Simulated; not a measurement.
Run report: ZrBrN, single-point calculation

- system: ZrBrN (Pmmn, 6 atoms in the cell)
- method: DFT, PBE, dispersion d3bj, plane waves, PAW, no spin polarisation

The structure derives from an entry of the Crystallography Open Database.

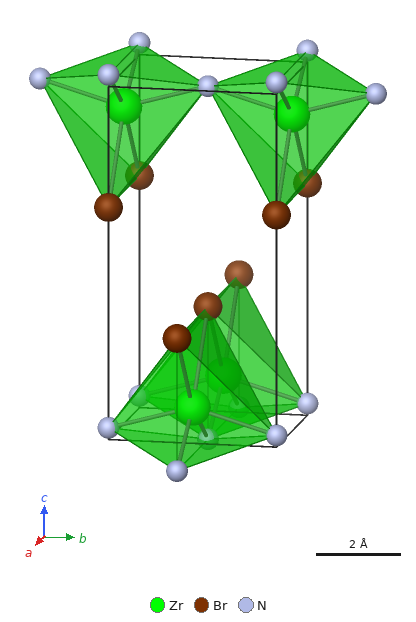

Figure 1. The input geometry (polyhedral view of the cell of the calculation, seen slightly off an axis; polyhedra are completed across the faces of the cell).

### Input
```yaml
crystal:
  lattice:
    - [3.6066942536, 0.0, 0.0]
    - [0.0, 4.1121122614, 0.0]
    - [0.0, 0.0, 8.6602110686]
  atoms:
    - { symbol: Zr, position: [0.0, 0.5, 0.1016270961] }
    - { symbol: Zr, position: [0.5, 0.0, 0.8983729039] }
    - { symbol: Br, position: [0.5, 0.5, 0.3424084796] }
    - { symbol: Br, position: [0.0, 0.0, 0.6575915204] }
    - { symbol: "N", position: [0.5, 0.5, 0.9666594657] }
    - { symbol: "N", position: [0.0, 0.0, 0.0333405343] }
basis:
  ecutwfc: 420
kpoints:
  mp_grid: { grid: [4, 4, 2] }
  band_path:
    path:
      - [[0.0, 0.0, 0.0], [0.5, 0.0, 0.0], [0.5, 0.5, 0.0], [0.0, 0.5, 0.0], [0.0, 0.0, 0.0], [0.0, 0.0, 0.5], [0.5, 0.0, 0.5], [0.5, 0.5, 0.5], [0.0, 0.5, 0.5], [0.0, 0.0, 0.5]]
      - [[0.5, 0.0, 0.0], [0.5, 0.0, 0.5]]
      - [[0.0, 0.5, 0.0], [0.0, 0.5, 0.5]]
      - [[0.5, 0.5, 0.0], [0.5, 0.5, 0.5]]
    npoints: 14
hamiltonian:
  xc: pbe
  dispersion: d3bj
scf:
  occupations: { method: fixed }
  n_extra_bands: 15
output:
  forces: true
  stress: true
  eigenvalues: true
  populations: true
  dos: { projected: true, de: 0.02, nscf_kmesh: { grid: [6, 6, 3] } }
  bader: true
  write_density: true
  write_potential: true
  elf: true
  volumetric_format: npy
```

Hardware: 1 thread of Arm Neoverse N1, 60 GiB of memory available, shared host.

Launched with:
```bash
dft run input.yaml --threads 1 --pin off --max-ram 2560MiB --backend cpu --events-out ev --progress --plain --runs-dir out
```

### Log
```
scf.n_extra_bands = 15 over 24 filled bands (N_el = 48.0): the run solves 39 bands
Engine: dft, aarch64-unknown-linux-gnu
Pseudopotentials: kind: paw
Pseudopotential: Zr, paw, valence charge 12, recommended cutoff 420 eV (normal), Zr.paw
Pseudopotential: Br, paw, valence charge 7, recommended cutoff 420 eV (normal), Br.paw
Pseudopotential: N, paw, valence charge 5, recommended cutoff 420 eV (normal), N.paw
Functional definition: PBE
  parameter kappa = 0.804
  parameter beta = 0.06672455060314922
  exchange = pbe_x(kappa = kappa, mu = beta*pi^2/3)
  correlation = pbe_c(beta = beta)
Crystal: 6 atoms, lattice volume = 128.441 Å³
Basis set: ecut = 420 eV, 2461 PW (Γ), exchange–correlation on 50×60×120 points (8 copies of the dense FFT grid, shifted against one another)
Bands: 39, of which v1, the nominal top of the filled ones, is band 24 counted from 1 (23 counted from 0)
Symmetry: 8 space group operations
Space group: Pmmn (ITA 59), of the structure as read, at distance tolerance 5.0e-5 Å
k-points: 18 of 32
Non-local potential: Zr, projectors of the file, l = 0: 3, l = 1: 2, l = 2: 2, l = 3: 2
Non-local potential: Br, projectors of the file, l = 0: 2, l = 1: 2, l = 2: 2
Non-local potential: N, projectors of the file, l = 0: 2, l = 1: 2, l = 2: 1
PAW form: soft (Blöchl's): semilocal exchange-correlation on the pseudo side does not see the compensation charge
PAW one-centre angular grid: Zr, 590 points (default); XC on 64 Gauss nodes
PAW one-centre angular grid: Br, 110 points (default); XC on 64 Gauss nodes
PAW one-centre angular grid: N, 110 points (default); XC on 64 Gauss nodes
Initial density: superposition of atomic densities (neutral atoms: chi_scale 0, normalization atom), corrected by the library's trained network
Initial wavefunctions: pseudopotential atomic-orbital guess
Functional: x = pbe(κ = 0.804, μ = 0.2195149727645171), c = pbe(β = 0.06672455060314922)
SCF iter   1: F=—  HF=-14713.453336 eV  |F-HF|=—  |Δ(HF+E_count)|=         —  Δρ=2.07e-3  dr2=3.48e-3  ethr=1.77e-3  ⟨swp⟩=5.0  Hψ=2639  notcnv=0  defer=222
preconditioner: auto → Resta (q_TF=auto, 2.316 Å⁻¹)  ε∞=3.7  [insulator: Δε(μ)=1.782 eV  Ē_g=11.324 eV  n_scr=26 (ndim 8)  ℏωp=18.5 eV  f_vac=0.060  ε∞_Penn≈3.7]
SCF iter   2: F=—  HF=-14713.454272 eV  |F-HF|=—  |Δ(HF+E_count)|=   9.36e-4  Δρ=1.08e-3  dr2=4.55e-4  ethr=7.26e-6  ⟨swp⟩=2.2  Hψ=1319  notcnv=0  defer=234
SCF iter   3: F=—  HF=-14713.455152 eV  |F-HF|=—  |Δ(HF+E_count)|=   8.80e-4  Δρ=3.82e-4  dr2=8.83e-5  ethr=9.48e-7  ⟨swp⟩=2.0  Hψ=821  notcnv=0  defer=234
SCF iter   4: F=—  HF=-14713.455321 eV  |F-HF|=—  |Δ(HF+E_count)|=   1.69e-4  Δρ=1.47e-4  dr2=2.74e-5  ethr=1.84e-7  ⟨swp⟩=2.3  Hψ=882  notcnv=0  defer=227
SCF iter   5: F=—  HF=-14713.455324 eV  |F-HF|=—  |Δ(HF+E_count)|=   2.62e-6  Δρ=3.31e-5  dr2=1.36e-6  ethr=5.70e-8  ⟨swp⟩=2.0  Hψ=795  notcnv=0  defer=231
SCF iter   6: F=-14713.455326 eV  HF=-14713.455326 eV  |F-HF|=9.02e-8  |Δ(HF+E_count)|=   2.32e-6  Δρ=6.75e-6  dr2=7.93e-8  ethr=2.08e-10  ⟨swp⟩=16.4  Hψ=6632  notcnv=0
SCF 1 converged in 6 iterations: F = -14713.455326 eV  dr2 = 7.93e-8
  greatest PAW one-centre occupation: 0.995 electrons in one spin orbital (limit 2), on the Zr atom at site 1 (counted from 0), in its partial waves of l = 0
```

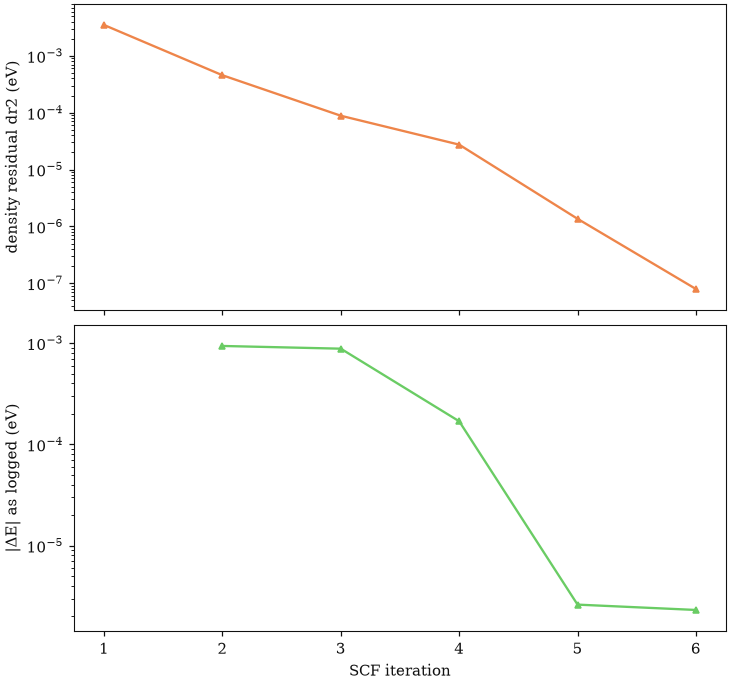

Figure 2. Convergence of the self-consistent field: density residual dr2 and size of the energy change against the SCF iteration. The residual falls at every step.

```
NSCF: frozen V_eff on 172 k-points
NSCF: frozen V_eff on 32 k-points
SCF converged after 6 iterations
Free energy (F): -14713.455326 eV
Harris-Foulkes:  -14713.455326 eV  (|F-HF|=9.02e-8)
Internal energy: -14713.455326 eV  (E = F + TS)
E sigma→0 (E₀):  -14713.455326 eV
Fermi energy:    6.492918 eV
--- Per-component energies (eV) ---
  E_band       = -364.008299
  E_kinetic    = 1198.332107
  E_local      = -4384.909093  (includes V_loc(G=0)·N_el)
  E_nonlocal   = 386.339041
  E_hartree    = 1700.680360
  E_xc         = -975.702436
  E_vxc        = -745.802482  (∫ρ·V_xc dr)
  E_paw        = -10653.771964  (= ΣΔE_a)
  E_vpaw       = -219.322130  (= ΣTr[D̂ρ^β])
  E_aug_tail   = 0.000243  (compensation charges beyond the density's cutoff)
  E_ewald      = -1982.783790
  E_disp       = -1.639794  (pairwise vdW)
  E_smearing   = -0.000000  (= −TS)
  E_closure    = 0.000000  (closes the sum)
  Σ components = -14713.455326   (vs F -14713.455326, Δ=0.00e0)
--- Forces (eV/Å), atoms counted from 1 ---
  atom   1  Zr     0.00000000     0.00000000    -0.00017046
  atom   2  Zr     0.00000000     0.00000000     0.00017046
  atom   3  Br     0.00000000     0.00000000    -0.00046523
  atom   4  Br     0.00000000     0.00000000     0.00046523
  atom   5  N      0.00000000     0.00000000    -0.00004804
  atom   6  N      0.00000000     0.00000000     0.00004804
  max |Σ_I F_I| component: 6.78e-21 eV/Å
--- Stress (GPa, compression-positive) ---
       -0.004444       0.000000       0.000000
        0.000000      -0.007301       0.000000
        0.000000       0.000000       0.001553
  P = ⅓ Tr σ = -0.0034 GPa (-0.034 kbar)
--- Band table (eV; the first three rows and the last of 18) ---
  k-point 0: bands = ["-41.8664", "-41.7702", "-20.1649", "-20.0847", "-19.9365", "-19.8477", "-19.7146", "-19.6767", "-7.8941", "-7.5154", "-6.7401", "-6.4144", "2.1960", "2.8017", "2.9362", "2.9917", "4.2503", "4.2783", "4.8386", "5.0722", "5.1057", "5.2687", "6.0389", "6.4929", "8.2750", "9.7011", "9.8260", "10.8101", "10.8730", "11.2289", "11.7116", "12.5038", "12.7937", "13.2711", "14.1229", "14.1899", "15.0973", "15.4696", "16.5760"]
  k-point 1: bands = ["-41.8664", "-41.7702", "-20.1649", "-20.0847", "-19.9365", "-19.8478", "-19.7146", "-19.6767", "-7.7555", "-7.7003", "-6.6835", "-6.4228", "2.0207", "2.9470", "2.9942", "3.1787", "4.1761", "4.1987", "4.7176", "4.8411", "5.2749", "5.5141", "5.8519", "6.4428", "8.2752", "9.6945", "9.8079", "10.7541", "10.8094", "11.8445", "12.4036", "12.5831", "13.0282", "13.0439", "13.1670", "13.5141", "14.8061", "15.1759", "16.7389"]
  k-point 2: bands = ["-41.8510", "-41.7829", "-20.2120", "-20.1939", "-19.8964", "-19.7860", "-19.7323", "-19.7126", "-7.7663", "-7.5126", "-6.3865", "-6.0931", "2.0294", "2.7374", "2.9440", "3.1742", "3.8139", "4.0670", "4.3850", "4.6616", "5.0275", "5.3212", "5.6560", "5.6811", "9.4682", "9.5780", "9.7954", "9.9629", "10.7912", "11.0125", "12.4680", "12.5954", "13.1979", "13.3441", "14.1096", "14.6983", "15.1975", "15.5615", "16.5730"]
  k-point 17: bands = ["-41.8014", "-41.8014", "-20.3454", "-20.3454", "-19.9449", "-19.9449", "-19.7432", "-19.7432", "-7.2767", "-7.2767", "-5.5659", "-5.5659", "1.9251", "1.9251", "3.0999", "3.0999", "3.9720", "3.9720", "4.0399", "4.0399", "4.9478", "4.9478", "4.9560", "4.9560", "9.6468", "9.6468", "9.7210", "9.7210", "11.2548", "11.2548", "11.8161", "11.8161", "14.0101", "14.0101", "14.1787", "14.1787", "15.8074", "15.8074", "17.0267"]
--- Löwdin populations: 6 sites ---
  site symbol       q [e]
     0     Zr     10.9477
     1     Zr     10.9477
     2     Br      7.2322
     3     Br      7.2322
     4      N      5.7262
     5      N      5.7262
  spilling = 0.003912 (of n_electrons = 48.000000)
--- Bader charges: 6 sites ---
  site symbol  charge [e]  shift [e]
     0     Zr      2.2653     0.0001
     1     Zr      2.2653     0.0001
     2     Br     -0.6281     0.0002
     3     Br     -0.6281     0.0002
     4      N     -1.6372     0.0000
     5      N     -1.6372     0.0000
  estimated error of the sums over rays = 6.8e-4 e
```

### Summary

| quantity | value |
| --- | --- |
| outcome | converged |
| space group (tolerance 0.01 Å) | Pmmn (59) |
| electrons treated | 48 |
| free energy | −14713.4553 eV |
| Fermi energy | 6.493 eV |
| gap on the k-point mesh | 1.78 eV |
| gap on the band path | 1.78 eV |
| pressure | 0.00 GPa |
| largest force (length of the vector) | under 0.001 eV/Å |
| wall time | 2.1 min |
| peak memory | 0.63 GiB |

These settings are looser than, or depart from, a standard set-up, so the numbers are not reference values for this system.
